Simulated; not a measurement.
**Run report: AsH3, single-point calculation**

AsH3, computed with RKS HSE06 (plane-wave form)-D4/def2-TZVPPD.

The geometry is one partner of a complex, in the basis of both. The input adds 3 ghost centres (basis functions without nuclei or electrons, not drawn) at the places of a partner molecule, so the energy is that in the basis of the pair. The geometry comes from this level: PBE0-D4/def2-TZVP.

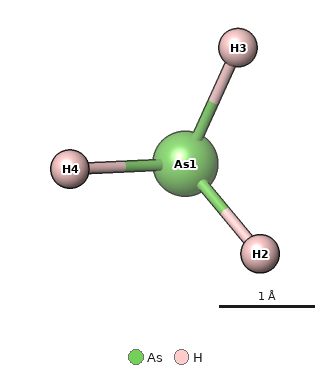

Figure 1. The structure (ball-and-stick view, seen on its broad side; atoms are numbered from 1 in the order of the input).

Key numbers

- outcome: converged
- total energy: −60882.4360 eV
- mean-field energy: −60882.4111 eV
- dispersion energy: −0.0249 eV
- SCF solution under orbital rotations: stable
- hardware: 4 threads of Arm Neoverse V1, 23 GiB of memory available, shared host
- wall time: 1.5 s (CPU time 5.2 s)
- peak memory: 0.43 GiB

The input
```yaml
crystal:
  periodic: [false, false, false]
  atoms:
    - {symbol: As, position_ang: [0.042744, 0.107656, 2.156150]}
    - {symbol: H, position_ang: [-0.987788, 0.940251, 1.406500]}
    - {symbol: H, position_ang: [1.141589, 0.484632, 1.172515]}
    - {symbol: H, position_ang: [-0.311566, -1.144249, 1.366104]}
basis:
  gaussian:
    orbitals: "def2-TZVPPD.json"
    ghost_atoms:
      - {symbol: Se, position_ang: [-0.495343, -0.134277, -2.462526]}
      - {symbol: H, position_ang: [0.958494, -0.226669, -2.632989]}
      - {symbol: H, position_ang: [-0.348229, -0.027343, -1.005655]}
hamiltonian: {xc: hse06, dispersion: d4}
```

Command:
```bash
dft run in.yaml --threads 4 --pin off --events-out ev --progress --plain --max-ram 9574MiB
```

Log
```
Functional definition: HSE06
  name "HSE06"
  cite "Heyd, Scuseria & Ernzerhof, J. Chem. Phys. 118, 8207 (2003) doi:10.1063/1.1564060"
  cite "Krukau, Vydrov, Izmaylov & Scuseria, J. Chem. Phys. 125, 224106 (2006) doi:10.1063/1.2404663"
  cite "Heyd & Scuseria, J. Chem. Phys. 120, 7274 (2004) doi:10.1063/1.1668634"
  cite "Ernzerhof & Perdew, J. Chem. Phys. 109, 3313 (1998) doi:10.1063/1.476928"
  cite "Perdew, Burke & Ernzerhof, Phys. Rev. Lett. 77, 3865 (1996) doi:10.1103/PhysRevLett.77.3865"
  parent pbe
  parameter a = 0.25
  parameter omega = 0.11/bohr
  # The whole range is PBE's own exchange, as in plane waves. The composition of these papers is wPBEh.
  exchange = pbe_x - a*pbe_x_sr(omega) + a*exact_x_sr(omega)
  correlation = pbe_c
1133 factors; their error is unknown
97 factors; integrals over basis functions are off by at most 2.1e-5 eV
mean field evaluation 1: about -60881.8882 eV, gradient 1.2e1 eV
mean field evaluation 2: about -60882.0940 eV, gradient 6.4e0 eV
mean field evaluation 4: about -60882.1717 eV, gradient 3.8e-1 eV
mean field evaluation 8: about -60882.4110 eV, gradient 6.2e-3 eV
mean field -60882.41101803 eV, -2237.3873373323 hartree, gradient 1.2e-5 eV, S^2 0.000000; 0 other end points of the search recorded, 0 dependent functions left out
reference -60882.41105901 eV, -2237.3873388381 hartree; 18, 18 occupied and 178, 178 virtual orbitals, 1133 factors
Total energy: -60882.43596392 eV, -2237.3882540767 hartree
```
